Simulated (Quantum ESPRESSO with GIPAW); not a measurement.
# Reading a static ¹⁹F powder pattern: LiHF₂

LiHF₂ in the monoclinic space group C2/m. Shieldings were computed by the GIPAW method with PBEsol in Quantum ESPRESSO, after the atoms had been relaxed in the given cell. The plot shows what the F site would give in a powder that doesn't spin, from the shielding tensor alone; couplings to other nuclei are left out, and 1.9 ppm of broadening is added. No reference line is used, so all values count from the isotropic shift.

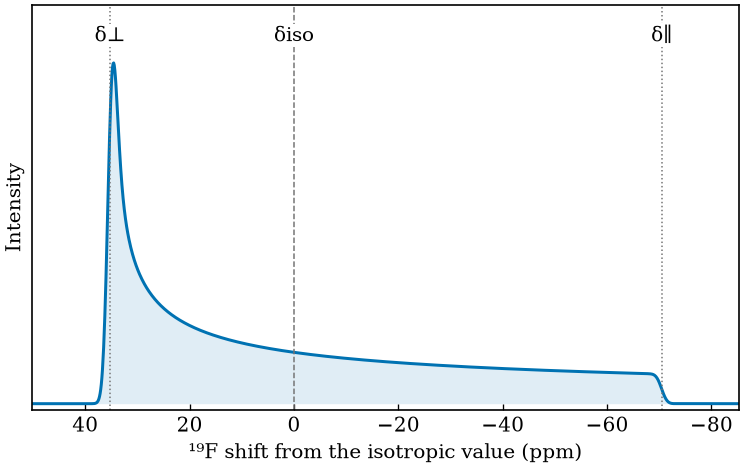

Each F atom has one H and three Li at 1.14 to 2.05 Å. Two of the three principal shifts nearly coincide, so the pattern has one high edge at δ⊥ = 35.2 ppm, where the field lies across the unique axis, and runs out at δ∥ = −70.5 ppm, where it lies along it. Far more crystallites have the axis across the field than along it, which is why the edge at δ⊥ is the high one. The span is 105.9 ppm. Fast spinning at the magic angle would gather all this into one line at zero, the mean of the three. The most shielded direction (δ₃₃) points along the short bond to H. Whether LiHF₂ takes this structure at room conditions isn't tested here.

Wall times in the study that this comes from, which may hold more runs than are used here (PBEsol, LiHF2, 4 atoms, k-mesh 6×6×4, cutoff 55 Ry), all on 4 MPI ranks of Intel Xeon Platinum 8488C (Sapphire Rapids), shared host:

| program | run | wall time |
| --- | --- | --- |
| Quantum ESPRESSO | SCF | 5.5 s |
| Quantum ESPRESSO's gipaw.x | NMR shieldings | 81 s |

Each time is that of one step. Some steps read the files of earlier runs, which need not all be listed here.

[This study's Quantum ESPRESSO runs used a patched development version (8.0dev).]
